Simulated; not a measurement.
# Al3GaN4 (Pm): H_i (antibonding, by N), q = 0

One charge state (0) of a hydrogen interstitial in Al3GaN4 (Pm), run in a cell of 96 host atoms with 1 H put in.

Main program and level: unnamed code; plane-wave PAW DFT, PBEsol; relaxation and single points of a defect supercell.

### Step 1. Starting point

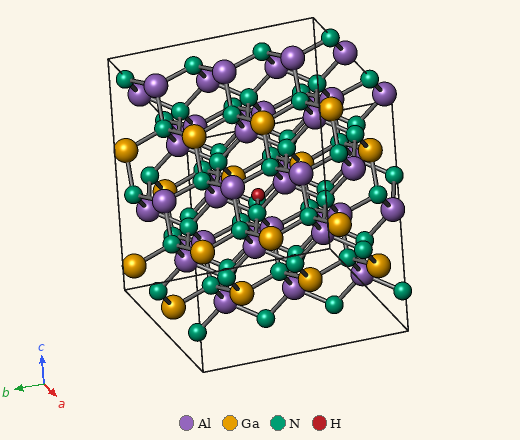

The starting structure, seen from a free direction (aluminium purple, gallium orange, nitrogen teal, hydrogen red). Some periodic images of atoms are drawn too.

The cell holds 97 atoms: 36 Al, 12 Ga, 48 N and 1 H. Cell: a = 10.087 Å, b = 9.390 Å, c = 10.836 Å, α = 90.0°, β = 90.0°, γ = 90.0°. It derives from Al3GaN4 (space group Pm). Nearest the centre at fractional (0.594, 0.500, 0.674): H97 at 0.00 Å, N78 at 1.03 Å, Al91 at 1.83 Å, Al75 at 1.83 Å, Al73 at 1.85 Å, N93 at 2.36 Å, N77 at 2.36 Å, N80 at 2.70 Å.

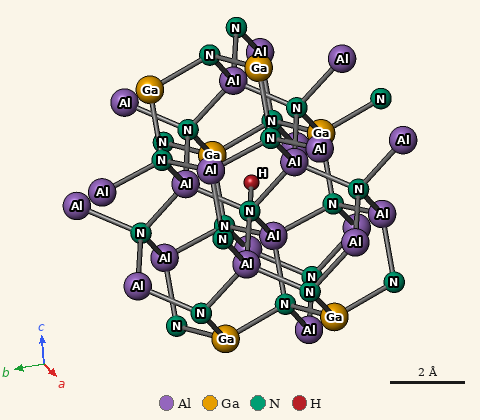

The atoms within 5 Å of the centre.

Known beforehand: the electronic dielectric constant, (4.99, 4.79, 4.80), and the static one, (9.98, 8.63, 8.67), from a response run on this crystal (DFPT, PBEsol) at that run's own cell.

The cell's shortest repeat is 9.4 Å.

Spin is on, and the cell's moment is fixed at 1 μB.

### Step 2. Relaxing the atoms, PBEsol

Random displacements of about 0.05 Å break the site symmetry at the start, so that the relaxation can reach a distorted minimum if there is one. Forces are taken at one point at (¼, ¼, ¼). The electron count is odd, so at least one spin is unpaired; this run locks the moment at 1 μB.

The input, q0_M1.relax/input.yaml:

```yaml
crystal:
  lattice:
    - [10.08692036, 0.0, 0.00025278]
    - [0.0, 9.39015678, 0.0]
    - [-0.00644816, 0.0, 10.83601904]
  atoms:
    - { symbol: Al, position: [0.25011429, 0.16666667, 0.08366547] }
    - { symbol: Al, position: [0.00045975, 0.16666667, 0.41740262] }
    - { symbol: Al, position: [0.00054363, 0.0, 0.16584607] }
    - { symbol: Ga, position: [0.24970976, 0.0, 0.33310101] }
    - { symbol: "N", position: [0.05558729, 0.0, 0.33316331] }
    - { symbol: "N", position: [0.06122767, 0.16666667, 0.08357752] }
    - { symbol: "N", position: [0.31256195, 0.16666667, 0.42009678] }
    - { symbol: "N", position: [0.31159516, 0.0, 0.16314772] }
    - { symbol: Al, position: [0.25011429, 0.16666667, 0.58366547] }
    - { symbol: Al, position: [0.00045975, 0.16666667, 0.91740262] }
    - { symbol: Al, position: [0.00054363, 0.0, 0.66584607] }
    - { symbol: Ga, position: [0.24970976, 0.0, 0.83310101] }
    - { symbol: "N", position: [0.05558729, 0.0, 0.83316331] }
    - { symbol: "N", position: [0.06122767, 0.16666667, 0.58357752] }
    - { symbol: "N", position: [0.31256195, 0.16666667, 0.92009678] }
    - { symbol: "N", position: [0.31159516, 0.0, 0.66314772] }
    - { symbol: Al, position: [0.25011429, 0.5, 0.08366547] }
    - { symbol: Al, position: [0.00045975, 0.5, 0.41740262] }
    - { symbol: Al, position: [0.00054363, 0.33333333, 0.16584607] }
    - { symbol: Ga, position: [0.24970976, 0.33333333, 0.33310101] }
    - { symbol: "N", position: [0.05558729, 0.33333333, 0.33316331] }
    - { symbol: "N", position: [0.06122767, 0.5, 0.08357752] }
    - { symbol: "N", position: [0.31256195, 0.5, 0.42009678] }
    - { symbol: "N", position: [0.31159516, 0.33333333, 0.16314772] }
    - { symbol: Al, position: [0.25011429, 0.5, 0.58366547] }
    - { symbol: Al, position: [0.00045975, 0.5, 0.91740262] }
    - { symbol: Al, position: [0.00054363, 0.33333333, 0.66584607] }
    - { symbol: Ga, position: [0.24970976, 0.33333333, 0.83310101] }
    - { symbol: "N", position: [0.05558729, 0.33333333, 0.83316331] }
    - { symbol: "N", position: [0.06122767, 0.5, 0.58357752] }
    - { symbol: "N", position: [0.31256195, 0.5, 0.92009678] }
    - { symbol: "N", position: [0.31159516, 0.33333333, 0.66314772] }
    - { symbol: Al, position: [0.25011429, 0.83333333, 0.08366547] }
    - { symbol: Al, position: [0.00045975, 0.83333333, 0.41740262] }
    - { symbol: Al, position: [0.00054363, 0.66666667, 0.16584607] }
    - { symbol: Ga, position: [0.24970976, 0.66666667, 0.33310101] }
    - { symbol: "N", position: [0.05558729, 0.66666667, 0.33316331] }
    - { symbol: "N", position: [0.06122767, 0.83333333, 0.08357752] }
    - { symbol: "N", position: [0.31256195, 0.83333333, 0.42009678] }
    - { symbol: "N", position: [0.31159516, 0.66666667, 0.16314772] }
    - { symbol: Al, position: [0.25011429, 0.83333333, 0.58366547] }
    - { symbol: Al, position: [0.00045975, 0.83333333, 0.91740262] }
    - { symbol: Al, position: [0.00054363, 0.66666667, 0.66584607] }
    - { symbol: Ga, position: [0.24970976, 0.66666667, 0.83310101] }
    - { symbol: "N", position: [0.05558729, 0.66666667, 0.83316331] }
    - { symbol: "N", position: [0.06122767, 0.83333333, 0.58357752] }
    - { symbol: "N", position: [0.31256195, 0.83333333, 0.92009678] }
    - { symbol: "N", position: [0.31159516, 0.66666667, 0.66314772] }
    - { symbol: Al, position: [0.75011429, 0.16666667, 0.08366547] }
    - { symbol: Al, position: [0.50045975, 0.16666667, 0.41740262] }
    - { symbol: Al, position: [0.50054363, 0.0, 0.16584607] }
    - { symbol: Ga, position: [0.74970976, 0.0, 0.33310101] }
    - { symbol: "N", position: [0.55558729, 0.0, 0.33316331] }
    - { symbol: "N", position: [0.56122767, 0.16666667, 0.08357752] }
    - { symbol: "N", position: [0.81256195, 0.16666667, 0.42009678] }
    - { symbol: "N", position: [0.81159516, 0.0, 0.16314772] }
    - { symbol: Al, position: [0.75011429, 0.16666667, 0.58366547] }
    - { symbol: Al, position: [0.50045975, 0.16666667, 0.91740262] }
    - { symbol: Al, position: [0.50054363, 0.0, 0.66584607] }
    - { symbol: Ga, position: [0.74970976, 0.0, 0.83310101] }
    - { symbol: "N", position: [0.55558729, 0.0, 0.83316331] }
    - { symbol: "N", position: [0.56122767, 0.16666667, 0.58357752] }
    - { symbol: "N", position: [0.81256195, 0.16666667, 0.92009678] }
    - { symbol: "N", position: [0.81159516, 0.0, 0.66314772] }
    - { symbol: Al, position: [0.75011429, 0.5, 0.08366547] }
    - { symbol: Al, position: [0.50045975, 0.5, 0.41740262] }
    - { symbol: Al, position: [0.50054363, 0.33333333, 0.16584607] }
    - { symbol: Ga, position: [0.74970976, 0.33333333, 0.33310101] }
    - { symbol: "N", position: [0.55558729, 0.33333333, 0.33316331] }
    - { symbol: "N", position: [0.56122767, 0.5, 0.08357752] }
    - { symbol: "N", position: [0.81256195, 0.5, 0.42009678] }
    - { symbol: "N", position: [0.81159516, 0.33333333, 0.16314772] }
    - { symbol: Al, position: [0.75011429, 0.5, 0.58366547] }
    - { symbol: Al, position: [0.50045975, 0.5, 0.91740262] }
    - { symbol: Al, position: [0.50054363, 0.33333333, 0.66584607] }
    - { symbol: Ga, position: [0.74970976, 0.33333333, 0.83310101] }
    - { symbol: "N", position: [0.55558729, 0.33333333, 0.83316331] }
    - { symbol: "N", position: [0.56122767, 0.5, 0.58357752] }
    - { symbol: "N", position: [0.81256195, 0.5, 0.92009678] }
    - { symbol: "N", position: [0.81159516, 0.33333333, 0.66314772] }
    - { symbol: Al, position: [0.75011429, 0.83333333, 0.08366547] }
    - { symbol: Al, position: [0.50045975, 0.83333333, 0.41740262] }
    - { symbol: Al, position: [0.50054363, 0.66666667, 0.16584607] }
    - { symbol: Ga, position: [0.74970976, 0.66666667, 0.33310101] }
    - { symbol: "N", position: [0.55558729, 0.66666667, 0.33316331] }
    - { symbol: "N", position: [0.56122767, 0.83333333, 0.08357752] }
    - { symbol: "N", position: [0.81256195, 0.83333333, 0.42009678] }
    - { symbol: "N", position: [0.81159516, 0.66666667, 0.16314772] }
    - { symbol: Al, position: [0.75011429, 0.83333333, 0.58366547] }
    - { symbol: Al, position: [0.50045975, 0.83333333, 0.91740262] }
    - { symbol: Al, position: [0.50054363, 0.66666667, 0.66584607] }
    - { symbol: Ga, position: [0.74970976, 0.66666667, 0.83310101] }
    - { symbol: "N", position: [0.55558729, 0.66666667, 0.83316331] }
    - { symbol: "N", position: [0.56122767, 0.83333333, 0.58357752] }
    - { symbol: "N", position: [0.81256195, 0.83333333, 0.92009678] }
    - { symbol: "N", position: [0.81159516, 0.66666667, 0.66314772] }
    - { symbol: H, position: [0.594328, 0.5, 0.673673] }
  host:
    repeats: [2, 3, 2]
    atoms:
      - { symbol: Al, position: [0.50022857, 0.5, 0.16733093] }
      - { symbol: Al, position: [0.00091951, 0.5, 0.83480524] }
      # ... 6 more atoms of the perfect host
basis:
  ecutwfc: 420
  xc_grid: 2
hamiltonian:
  xc: pbesol
kpoints:
  mp_grid: { grid: [1, 1, 1], shift: [0.25, 0.25, 0.25] }
magnetization:
  spin_polarized: true
  initial_magnetization: 1
  spin_locking: { lock_magnetization: hard }
scf:
  occupations: { method: fixed }
  max_iter: 60
output:
  forces: true
  charged_corrections:
    epsilon: [4.99, 4.79, 4.8]
    static_epsilon: [9.98, 8.63, 8.67]
    defect_position: [0.594328, 0.5, 0.673673]
relax:
  f_tol: 0.02
  max_steps: 80
  random_displacement: { amplitude: 0.05, seed: 6399 }
checkpoint:
  write: "../q0_M1.relax.run"
  compress: false
  write_wavefunctions: true
  write_every: 100000
```

Launch:

```bash
> dft run input.yaml --threads 4 --pin off --max-ram 7536MiB --backend cpu --events-out ev --progress --plain --runs-dir out
```

Numbers of over 12 decimals in the logs are rounded to 6 here.

The program printed:

```text
[... repeated set-up lines and file paths are left out, and long positions are rounded to six places ...]
Engine: dft, aarch64-unknown-linux-gnu
Pseudopotentials: kind: paw
Pseudopotential: Al, paw, valence charge 3, recommended cutoff 420 eV (normal), Al.paw
Pseudopotential: Ga, paw, valence charge 13, recommended cutoff 420 eV (normal), Ga.paw
Pseudopotential: N, paw, valence charge 5, recommended cutoff 420 eV (normal), N.paw
Pseudopotential: H, paw, valence charge 1, recommended cutoff 420 eV (normal), H.paw
Functional definition: PBEsol
  exchange = pbesol_x
  correlation = pbesol_c
Crystal: 97 atoms, lattice volume = 1026.364 Å³
Basis set: ecut = 420 eV, 20007 PW (Γ), exchange–correlation on 144×128×150 points (8 copies of the dense FFT grid, shifted against one another)
Bands: 350, of which v1, the nominal top of the filled ones, is band 253 counted from 1 (252 counted from 0)
Symmetry: 1 space group operations
k-points: 1
Non-local potential: Al, projectors of the file, l = 0: 2, l = 1: 2, l = 2: 1
Non-local potential: Ga, projectors of the file, l = 0: 2, l = 1: 2, l = 2: 3, l = 3: 1
Non-local potential: N, projectors of the file, l = 0: 2, l = 1: 2, l = 2: 1
Non-local potential: H, projectors of the file, l = 0: 2, l = 1: 1
PAW form: soft (Blöchl's): semilocal exchange-correlation on the pseudo side does not see the compensation charge
PAW frozen core: Al, regenerated for the run's functional, and the local potential with it (the file was generated under x = pbe(κ = 0.804, μ = 0.219515), c = pbe(β = 0.066725))
PAW frozen core: Ga, regenerated for the run's functional, and the local potential with it (the file was generated under x = pbe(κ = 0.804, μ = 0.219515), c = pbe(β = 0.066725))
PAW frozen core: N, regenerated for the run's functional, and the local potential with it (the file was generated under x = pbe(κ = 0.804, μ = 0.219515), c = pbe(β = 0.066725))
PAW one-centre angular grid: Al, 110 points (default); XC on 64 Gauss nodes
PAW one-centre angular grid: Ga, 590 points (default); XC on 64 Gauss nodes
PAW one-centre angular grid: N, 110 points (default); XC on 64 Gauss nodes
PAW one-centre angular grid: H, 110 points (default); XC on 64 Gauss nodes
Initial density: superposition of atomic densities (chi_scale 0.1, normalization cell, long waves kept (reshape's long-wave potential 0.15 eV rms))
Starting moments: Σ|m| = 1 μB on 97 of 97 sites
Initial wavefunctions: pseudopotential atomic-orbital guess
Functional: x = pbesol(κ = 0.804, μ = 0.123457), c = pbesol(β = 0.046)
SCF iter   1: F=—  HF=-82151.305515 eV  |F-HF|=—  |Δ(HF+E_count)|=         —  Δρ=6.20e-2 (↑6.15e-2 ↓6.20e-2)  dr2=1.76e2  dr2_m=8.22e-3  M=1.000 μB ∫|m|=1.019 μB  β_m=0.30  ethr=3.10e-3  ⟨swp⟩=5.0  Hψ=2110  notcnv=0  defer=190
preconditioner: auto → Resta (q_TF=auto, 2.424 Å⁻¹)  ε∞=3.7  [insulator: Δε(μ)=0.733 eV  Ē_g=15.844 eV  n_scr=252 (ndim 8)  ℏωp=26.0 eV  f_vac=0.000  ε∞_Penn≈3.7]
spin=Collinear: Resta preconditioning applied to the charge; magnetization (m = ρ↑ − ρ↓) channel mixes plain (no charge-response kernel on spin).
SCF iter   2: F=—  HF=-82111.336776 eV  |F-HF|=—  |Δ(HF+E_count)|=    4.00e1  Δρ=3.26e-2 (↑3.21e-2 ↓3.26e-2)  dr2=4.60e1  dr2_m=1.50e-2  M=1.000 μB ∫|m|=1.015 μB  β_m=0.44  ethr=3.10e-3  ⟨swp⟩=2.0  Hψ=1230  notcnv=0  defer=190
SCF iter   3: F=—  HF=-82097.847302 eV  |F-HF|=—  |Δ(HF+E_count)|=    1.35e1  Δρ=1.28e-2 (↑1.28e-2 ↓1.27e-2)  dr2=4.06e0  dr2_m=2.03e-2  M=1.000 μB ∫|m|=1.053 μB  β_m=0.69  ethr=3.10e-3  ⟨swp⟩=2.5  Hψ=1132  notcnv=0  defer=190
SCF iter   4: F=—  HF=-82096.868477 eV  |F-HF|=—  |Δ(HF+E_count)|=   9.79e-1  Δρ=2.07e-3 (↑2.07e-3 ↓1.43e-3)  dr2=1.80e-1  dr2_m=5.25e-3  M=1.000 μB ∫|m|=1.062 μB  β_m=0.70  ethr=8.03e-4  ⟨swp⟩=2.5  Hψ=1023  notcnv=0  defer=190
SCF iter   5: F=—  HF=-82096.863070 eV  |F-HF|=—  |Δ(HF+E_count)|=   5.41e-3  Δρ=9.93e-4 (↑9.93e-4 ↓8.56e-4)  dr2=2.84e-2  dr2_m=4.72e-4  M=1.000 μB ∫|m|=1.060 μB  β_m=0.75  ethr=3.57e-5  ⟨swp⟩=3.5  Hψ=1131  notcnv=0  defer=191
SCF iter   6: F=—  HF=-82096.866762 eV  |F-HF|=—  |Δ(HF+E_count)|=   3.69e-3  Δρ=3.59e-4 (↑3.59e-4 ↓3.46e-4)  dr2=4.33e-3  dr2_m=1.87e-5  M=1.000 μB ∫|m|=1.059 μB  β_m=0.73  ethr=5.63e-6  ⟨swp⟩=3.0  Hψ=1026  notcnv=0  defer=191
SCF iter   7: F=—  HF=-82096.866976 eV  |F-HF|=—  |Δ(HF+E_count)|=   2.14e-4  Δρ=1.43e-4 (↑1.43e-4 ↓9.64e-5)  dr2=8.52e-4  dr2_m=2.40e-5  M=1.000 μB ∫|m|=1.059 μB  β_m=0.75  ethr=8.58e-7  ⟨swp⟩=2.0  Hψ=1208  notcnv=0  defer=191
SCF iter   8: F=—  HF=-82096.866978 eV  |F-HF|=—  |Δ(HF+E_count)|=   2.01e-6  Δρ=5.22e-5 (↑5.22e-5 ↓4.80e-5)  dr2=1.08e-4  dr2_m=8.92e-7  M=1.000 μB ∫|m|=1.059 μB  β_m=0.73  ethr=1.69e-7  ⟨swp⟩=2.0  Hψ=911  notcnv=0  defer=191
SCF iter   9: F=—  HF=-82096.866971 eV  |F-HF|=—  |Δ(HF+E_count)|=   7.42e-6  Δρ=1.70e-5 (↑1.70e-5 ↓1.65e-5)  dr2=1.16e-5  dr2_m=5.50e-8  M=1.000 μB ∫|m|=1.059 μB  β_m=0.76  ethr=2.14e-8  ⟨swp⟩=2.0  Hψ=1019  notcnv=0  defer=191
SCF iter  10: F=-82096.866972 eV  HF=-82096.866972 eV  |F-HF|=3.84e-7  |Δ(HF+E_count)|=   1.56e-6  Δρ=4.22e-6 (↑4.22e-6 ↓3.91e-6)  dr2=6.92e-7  dr2_m=8.09e-9  M=1.000 μB ∫|m|=1.059 μB  ethr=1.98e-9  ⟨swp⟩=3.0  Hψ=1710  notcnv=0
SCF 1 converged in 10 iterations: F = -82096.866972 eV  dr2 = 6.92e-7
  greatest PAW one-centre occupation: 0.996 electrons in one spin orbital (limit 2), on the Ga atom at site 43 (counted from 0), in its partial waves of l = 2
relax step   1: F+E_penalty+E_count = -82096.86697175 eV  Δ(F+E_penalty+E_count) = +0.000e0 eV  max|allowed force component| = 2.915e0 eV/Å  Δτ_max = 0.0000 Å  (10 SCF iters, dr2 threshold 1.00e-5 eV, accepted)
[... the SCF cycles and remarks between the steps are left out from here to the last step ...]
relax step   2: F+E_penalty+E_count = -82099.22515685 eV  Δ(F+E_penalty+E_count) = -2.358e0 eV  max|allowed force component| = 1.506e0 eV/Å  Δτ_max = 0.1185 Å  (6 SCF iters, dr2 threshold 1.00e-4 eV, accepted)
relax step   3: F+E_penalty+E_count = -82100.31618599 eV  Δ(F+E_penalty+E_count) = -1.091e0 eV  max|allowed force component| = 9.020e-1 eV/Å  Δτ_max = 0.1920 Å  (6 SCF iters, dr2 threshold 1.00e-4 eV, accepted)
relax step   4: F+E_penalty+E_count = -82100.48807275 eV  Δ(F+E_penalty+E_count) = -1.719e-1 eV  max|allowed force component| = 1.002e0 eV/Å  Δτ_max = 0.1325 Å  (5 SCF iters, dr2 threshold 1.00e-4 eV, accepted)
relax step   5: F+E_penalty+E_count = -82100.83297908 eV  Δ(F+E_penalty+E_count) = -3.449e-1 eV  max|allowed force component| = 9.740e-1 eV/Å  Δτ_max = 0.1885 Å  (5 SCF iters, dr2 threshold 1.00e-4 eV, accepted)
relax step   6: F+E_penalty+E_count = -82101.07276364 eV  Δ(F+E_penalty+E_count) = -2.398e-1 eV  max|allowed force component| = 4.266e-1 eV/Å  Δτ_max = 0.1909 Å  (5 SCF iters, dr2 threshold 1.00e-4 eV, accepted)
relax step   7: F+E_penalty+E_count = -82101.13553606 eV  Δ(F+E_penalty+E_count) = -6.277e-2 eV  max|allowed force component| = 2.246e-1 eV/Å  Δτ_max = 0.1942 Å  (6 SCF iters, dr2 threshold 3.49e-5 eV, accepted)
relax step   8: F+E_penalty+E_count = -82101.15425597 eV  Δ(F+E_penalty+E_count) = -1.872e-2 eV  max|allowed force component| = 6.130e-2 eV/Å  Δτ_max = 0.0623 Å  (5 SCF iters, dr2 threshold 9.68e-6 eV, accepted)
relax step   9: F+E_penalty+E_count = -82101.15530889 eV  Δ(F+E_penalty+E_count) = -1.053e-3 eV  max|allowed force component| = 8.363e-2 eV/Å  Δτ_max = 0.0467 Å  (7 SCF iters, accepted)
relax step  10: F+E_penalty+E_count = -82101.15650368 eV  Δ(F+E_penalty+E_count) = -1.195e-3 eV  max|allowed force component| = 1.104e-2 eV/Å  Δτ_max = 0.0203 Å  (6 SCF iters, dr2 threshold 5.21e-7 eV, accepted)
iter 1 solved again at ethr=3.86e-12 eV; its pass at ethr=3.10e-3 eV (dr2=1.95e-8 eV) is discarded
SCF iter   1: F=—  HF=-82101.156504 eV  |F-HF|=—  |Δ(HF+E_count)|=         —  Δρ=8.01e-7 (↑7.83e-7 ↓8.01e-7)  dr2=1.95e-8  dr2_m=1.29e-9  M=1.000 μB ∫|m|=1.064 μB  β_m=0.30  ethr=3.86e-12  ⟨swp⟩=1.0  Hψ=1572  notcnv=0  defer=187
SCF iter   2: F=-82101.156504 eV  HF=-82101.156504 eV  |F-HF|=4.37e-11  |Δ(HF+E_count)|=   2.37e-9  Δρ=4.95e-7 (↑4.75e-7 ↓4.95e-7)  dr2=6.86e-9  dr2_m=7.36e-10  M=1.000 μB ∫|m|=1.064 μB  ethr=3.86e-12  ⟨swp⟩=2.5  Hψ=1214  notcnv=0
SCF 11 converged in 2 iterations: F = -82101.156504 eV  dr2 = 6.86e-9
relax step  11: F+E_penalty+E_count = -82101.15650369 eV  Δ(F+E_penalty+E_count) = -8.979e-9 eV  max|allowed force component| = 1.104e-2 eV/Å  Δτ_max = 0.0000 Å  (2 SCF iters, accepted)
NSCF: frozen V_eff on 1 k-points
the band table was solved once a step of the walk had ended and its energy, with any forces and stress, was formed, with the checks that follow a solve (3275 applications of the Hamiltonian). They found nothing against the state; [...]
SCF converged after 2 iterations
Magnetization: 1.0000 μB (253.0000 up, 252.0000 down)
Absolute magnetization: 1.0675 μB (∫|ρ↑−ρ↓|, with the PAW one-centre terms)
Spin contamination: 0.0020 ħ² per cell (⟨S²⟩ above its minimum at these occupations)
Per-site moments (μB) at R_I (Å): [(8.952419980545792e-5, 0.775549), (-5.0149099945260325e-6, 0.781635), (4.069993664216432e-6, 0.781912), [... 94 left out ...]
Free energy (F): -82101.156504 eV
Harris-Foulkes:  -82101.156504 eV  (|F-HF|=4.37e-11)
Internal energy: -82101.156504 eV  (E = F + TS)
E sigma→0 (E₀):  -82101.156504 eV
Fermi energy:    8.544600 (↑ 8.544600, ↓ 7.551614) eV
--- Per-component energies (eV) ---
  E_band       = 281.247465
  E_kinetic    = 8691.061528
  E_local      = -37983.638950  (includes V_loc(G=0)·N_el)
  E_nonlocal   = 7713.269304
  E_hartree    = 16718.194736
  E_xc         = -5166.651580
  E_vxc        = -5487.723047  (∫ρ·V_xc dr)
  E_paw        = -45712.854881  (= ΣΔE_a)
  E_vpaw       = -6088.112584  (= ΣTr[D̂ρ^β])
  E_aug_tail   = 0.002542  (compensation charges beyond the density's cutoff)
  E_ewald      = -26372.932685
  E_core_change = 12.393482  (= ΣΔE_core)
  E_smearing   = -0.000000  (= −TS)
  E_closure    = -0.000000  (closes the sum)
  Σ components = -82101.156504   (vs F -82101.156504, Δ=0.00e0)
--- Forces (eV/Å), atoms counted from 1 ---
  atom   1  Al     0.00051391    -0.00047222     0.00266337
  atom   2  Al     0.00136224     0.00015276    -0.00053302
  [... 70 atoms left out ...]
  atom  73  Al     0.00150174    -0.00383696    -0.01104076
  atom  74  Al    -0.00222714    -0.00067401     0.00336507
  atom  75  Al     0.00227608    -0.00187764    -0.00139178
  [... 1 atom left out ...]
  atom  77  N      0.00108272     0.00177705     0.00054744
  atom  78  N      0.00011318     0.00265401    -0.00170489
  [... 1 atom left out ...]
  atom  80  N     -0.00109982    -0.00039064     0.00461777
  [... 10 atoms left out ...]
  atom  91  Al    -0.00120561     0.00606300    -0.00404081
  [... 1 atom left out ...]
  atom  93  N      0.00203465    -0.00189378    -0.00037211
  [... 2 atoms left out ...]
  atom  96  N     -0.00498763    -0.00103067     0.00722434
  atom  97  H     -0.00042304     0.00345122     0.00019903
  max |Σ_I F_I| component: 2.35e-5 eV/Å
--- Band table (eV) ---
  k-point 0 ↑: bands = ["-7.5005", "-7.1680", "-7.1136", "-7.0585", [... 342 left out ...] "17.4689", "17.4943", "17.5500", "17.5959"]
  k-point 0 ↓: bands = ["-7.4855", "-7.1542", "-7.1006", "-7.0472", [... 342 left out ...] "17.4799", "17.5032", "17.5622", "17.6092"]
--- Relaxed structure (11 steps of the walk, 11 accepted, 0 SCFs on fresh bases) ---
  F+E_penalty+E_count = -82101.15650369 eV   max|allowed force component| = 1.104e-2 eV/Å
  atoms:
    - { symbol: Al, position: [0.249131, 0.166839, 0.083215] }
    - { symbol: Al, position: [-0.000218, 0.166814, 0.416737] }
    [... 70 atoms left out ...]
    - { symbol: Al, position: [0.749807, 0.500267, 0.585220] }
    - { symbol: Al, position: [0.499052, 0.500316, 0.917269] }
    - { symbol: Al, position: [0.498911, 0.332889, 0.664953] }
    [... 1 atom left out ...]
    - { symbol: N, position: [0.552862, 0.332039, 0.833303] }
    - { symbol: N, position: [0.558230, 0.500240, 0.581127] }
    [... 1 atom left out ...]
    - { symbol: N, position: [0.813722, 0.330975, 0.661126] }
    [... 10 atoms left out ...]
    - { symbol: Al, position: [0.498944, 0.667601, 0.664982] }
    [... 1 atom left out ...]
    - { symbol: N, position: [0.552915, 0.668555, 0.833298] }
    [... 2 atoms left out ...]
    - { symbol: N, position: [0.813756, 0.669547, 0.661099] }
    - { symbol: H, position: [0.666112, 0.500148, 0.746742] }
```

Elapsed: 6.2 min, on 4 threads of Arm Neoverse V1, shared host; peak memory 3.8 GiB; 24 min of CPU time.

[end of part 1 of 2]

[Logs are printed without paths, hosts, clocks, repeated set-up lines and the standing remarks that a program may print on its own settings, such as how far it seeks lower states.]

[Hosts, paths, dates, database ids (printed as entryN), source tags and the programs' standing remarks are cut or masked in the printed files.]

[A defect's name tells the site on which it was built; relaxed atoms can leave that site.]

[For some hosts the program warned that the k-mesh of the response run may be too coarse for force constants and the static dielectric constant; such warnings are not shown here.]
